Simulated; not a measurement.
# C₃H₁₁AlO: single points with varied inputs, part 2 of 2

Gaussian basis; the settings change from run to run.

**9. r2SCAN0/ANO-RCC-VTZP**

This run has coordinates scaled by 1.05, D3(BJ) dispersion.

in.yaml reads:

```yaml
crystal:
  periodic: [false, false, false]
  atoms:
    - {symbol: C, position_ang: [-0.657273, 0.762525, -1.797566]}
    - {symbol: Al, position_ang: [0.089366, -0.149765, -0.086363]}
    - {symbol: C, position_ang: [1.776973, 0.683226, 0.794558]}
    - {symbol: C, position_ang: [-0.225669, -2.177178, 0.146234]}
    - {symbol: O, position_ang: [-1.340610, 0.707684, 1.284858]}
    - {symbol: H, position_ang: [-0.603781, 1.912180, -1.764924]}
    - {symbol: H, position_ang: [-0.051910, 0.443196, -2.722740]}
    - {symbol: H, position_ang: [-1.748510, 0.471198, -2.023110]}
    - {symbol: H, position_ang: [1.925855, 0.348779, 1.886552]}
    - {symbol: H, position_ang: [1.781450, 1.834518, 0.779582]}
    - {symbol: H, position_ang: [2.728100, 0.355562, 0.235665]}
    - {symbol: H, position_ang: [-0.025083, -2.531058, 1.221747]}
    - {symbol: H, position_ang: [0.471756, -2.787516, -0.536048]}
    - {symbol: H, position_ang: [-1.300193, -2.486696, -0.121845]}
    - {symbol: H, position_ang: [-0.861310, 1.282058, 1.966367]}
    - {symbol: H, position_ang: [-1.983204, 1.307452, 0.783443]}
basis:
  gaussian: {orbitals: ANO-RCC-VTZP}
hamiltonian: {xc: {name: r2SCAN0}, dispersion: d3bj}
output: {forces: true}
```

On the command line:

```
dft run in.yaml --threads 4 --pin off --events-out ev --progress --plain --max-ram 11315MiB
```

Output, cut to the lines that bear on the results:

```text
Warning: the engine holds no damping parameters fitted to this dispersion correction and functional, so the run takes those fitted to r2scan0 beside the three-body term, which d3bj leaves out (hamiltonian.dispersion, under Limitations)
Functional definition: r2SCAN0
  name "r2SCAN0"
  cite "Bursch, Neugebauer, Ehlert & Grimme, J. Chem. Phys. 156, 134105 (2022) doi:10.1063/5.0086040"
  cite "Furness, Kaplan, Ning, Perdew & Sun, J. Phys. Chem. Lett. 11, 8208 (2020) doi:10.1021/acs.jpclett.0c02405"
  cite "Furness, Kaplan, Ning, Perdew & Sun, J. Phys. Chem. Lett. 11, 9248 (2020) doi:10.1021/acs.jpclett.0c03077"
  parent r2scan
[...]
1933 factors; their error is unknown
[...]
mean field -11947.82126899 eV, -439.0743331112 hartree, gradient 1.1e-5 eV, S^2 0.000000; 0 other end points of the search recorded, 0 dependent functions left out
[...]
reference -11947.82129289 eV, -439.0743339896 hartree; 25, 25 occupied and 283, 283 virtual orbitals, 1933 factors
[...]
Atom 5 at    -0.603781     1.912180    -1.764924 Å, force    -0.092096    -1.718838    -0.053008 eV/Å
Atom 6 at    -0.051910     0.443196    -2.722740 Å, force    -0.914743     0.485241     1.385215 eV/Å
Atom 7 at    -1.748510     0.471198    -2.023110 Å, force     1.626589     0.449464     0.333829 eV/Å
Atom 8 at     1.925855     0.348779     1.886552 Å, force    -0.219121     0.513849    -1.627340 eV/Å
Atom 9 at     1.781450     1.834518     0.779582 Å, force    -0.003308    -1.721515     0.034558 eV/Å
Atom 10 at     2.728100     0.355562     0.235665 Å, force    -1.424398     0.497314     0.845411 eV/Å
Atom 11 at    -0.025083    -2.531058     1.221747 Å, force    -0.307517     0.523217    -1.624700 eV/Å
Atom 12 at     0.471756    -2.787516    -0.536048 Å, force    -1.050075     0.918139     1.027438 eV/Å
Atom 13 at    -1.300193    -2.486696    -0.121845 Å, force     1.622316     0.455868     0.408864 eV/Å
Atom 14 at    -0.861310     1.282058     1.966367 Å, force    -1.199365    -1.270933    -1.713506 eV/Å
Atom 15 at    -1.983204     1.307452     0.783443 Å, force     1.620398    -1.334454     1.259054 eV/Å
Dipole moment:    -0.439167     0.568094     0.427683 e Å
```

It took 21 s on 4 threads of Arm Neoverse V1, shared host; peak memory 1.6 GiB.

Largest force 2.448 eV/Å, dipole 4.01 D.

**10. BLYP/aug-cc-pVDZ**

Set apart from the defaults: charge -1, multiplicity 2, atoms shaken by 0.03 Å, D4 dispersion.

in.yaml reads:

```yaml
crystal:
  periodic: [false, false, false]
  atoms:
    - {symbol: C, position_ang: [-0.587483, 0.722981, -1.678479]}
    - {symbol: Al, position_ang: [0.113932, -0.112192, -0.069109]}
    - {symbol: C, position_ang: [1.742307, 0.617053, 0.765614]}
    - {symbol: C, position_ang: [-0.235867, -2.106258, 0.108293]}
    - {symbol: O, position_ang: [-1.297444, 0.618345, 1.175305]}
    - {symbol: H, position_ang: [-0.598590, 1.822871, -1.688508]}
    - {symbol: H, position_ang: [-0.048802, 0.464845, -2.538588]}
    - {symbol: H, position_ang: [-1.646980, 0.460098, -1.969979]}
    - {symbol: H, position_ang: [1.842629, 0.343898, 1.848785]}
    - {symbol: H, position_ang: [1.714100, 1.781276, 0.741942]}
    - {symbol: H, position_ang: [2.637719, 0.359627, 0.226197]}
    - {symbol: H, position_ang: [0.058289, -2.436542, 1.145785]}
    - {symbol: H, position_ang: [0.509582, -2.684421, -0.528568]}
    - {symbol: H, position_ang: [-1.201319, -2.359604, -0.105271]}
    - {symbol: H, position_ang: [-0.782195, 1.170839, 1.880736]}
    - {symbol: H, position_ang: [-1.881363, 1.272690, 0.745633]}
basis:
  gaussian: {orbitals: aug-cc-pVDZ}
total_charge: -1
magnetization: {spin_polarized: true, initial_magnetization: 1}
hamiltonian: {xc: {name: BLYP}, dispersion: d4}
```

Same command.

Output:

```text
Functional definition: BLYP
  name "BLYP"
  cite "Becke, Phys. Rev. A 38, 3098 (1988) doi:10.1103/PhysRevA.38.3098"
  cite "Lee, Yang & Parr, Phys. Rev. B 37, 785 (1988) doi:10.1103/PhysRevB.37.785"
  parameter beta = 0.0042
  parameter a = 0.04918
  parameter b = 0.132
  parameter c = 0.2533
  parameter d = 0.349
  exchange = b88_x(beta = beta)
  correlation = lyp_c(a = a, b = b, c = c, d = d)
1919 factors; their error is unknown
mean field evaluation 1: about -11905.4884 eV, gradient 7.4e1 eV
mean field evaluation 2: about -11756.8526 eV, gradient 1.4e2 eV
mean field evaluation 4: about -11931.7576 eV, gradient 1.3e1 eV
mean field evaluation 8: about -11933.0720 eV, gradient 3.1e-1 eV
mean field evaluation 16: about -11933.0167 eV, gradient 1.1e-3 eV
mean field evaluation 32: about -11931.8915 eV, gradient 2.7e0 eV
mean field -11933.01674223 eV, -438.5302767875 hartree, gradient 9.7e-6 eV, S^2 0.750162; 10 other end points of the search recorded, 0 dependent functions left out
reference -11933.01724582 eV, -438.5302952941 hartree; 26, 25 occupied and 192, 193 virtual orbitals, 1919 factors
Total energy: -11933.71654582 eV, -438.5559940952 hartree
```

Run time: 19 s. Hardware: 4 threads of Arm Neoverse V1, shared host; peak memory 0.6 GiB.

⟨S²⟩ 0.750.

**11. All runs side by side**

```tsv
level	charge	multiplicity	geometry	functions	energy (eV)	time
revPBE0/def2-mTZVP	1	2	shaken, point charge	136	-11911.480	6.5 s
BHLYP/pcseg-2	1	2	relaxed	308	-11926.100	25 s
PBE0-DH/def2-mTZVP	0	1	relaxed	136	-11926.717	11 s
PBEsol/def2-mTZVPP	0	1	relaxed	158	-11891.736	7.5 s
wB97M-V/ANO-RCC-VTZP	0	1	relaxed	308	-11949.682	37 s
CAM-B3LYP/def2-mTZVPP	0	1	shaken	158	-11932.431	3.1 s
LC-wPBE/def2-mTZVP	1	2	relaxed	136	-11922.931	12 s
r2SCAN0/ANO-RCC-VTZP	0	1	scaled	308	-11947.922	21 s
BLYP/aug-cc-pVDZ	-1	2	shaken	218	-11933.717	19 s
```

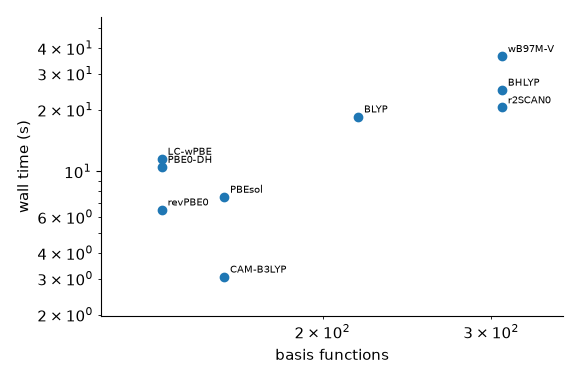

Wall time against the number of basis functions (shared host).

**12. What came out**

The summary covers parts 1 to 2.

| quantity | value |
| --- | --- |
| runs | 9 |
| quickest | CAM-B3LYP/def2-mTZVPP, 3.1 s |
| slowest | wB97M-V/ANO-RCC-VTZP, 37 s |
| spread of total energies, same state and geometry | 57.9 eV |
| dipole, same state and geometry | 3.91 to 4.01 D |

**Reading.** wB97M-V/ANO-RCC-VTZP took 12 times as long as CAM-B3LYP/def2-mTZVPP. The jobs differ in tasks and options as well as level. The totals spread over 58 eV; they can't be compared across methods or bases. Some of these runs are scalar-relativistic and others not, which shifts the totals of all-electron atoms past neon by several eV an atom and more; core potentials, where a basis has them, take the core out of the total altogether. At the PBE0-D4/def2-TZVP geometry and in the same state, the sound runs without point charges leave forces up to 0.79 eV/Å (PBEsol/def2-mTZVPP), against 7.9 eV/Å where the atoms were moved. At that geometry and state the dipole changes by 3 % between the lowest and highest value.
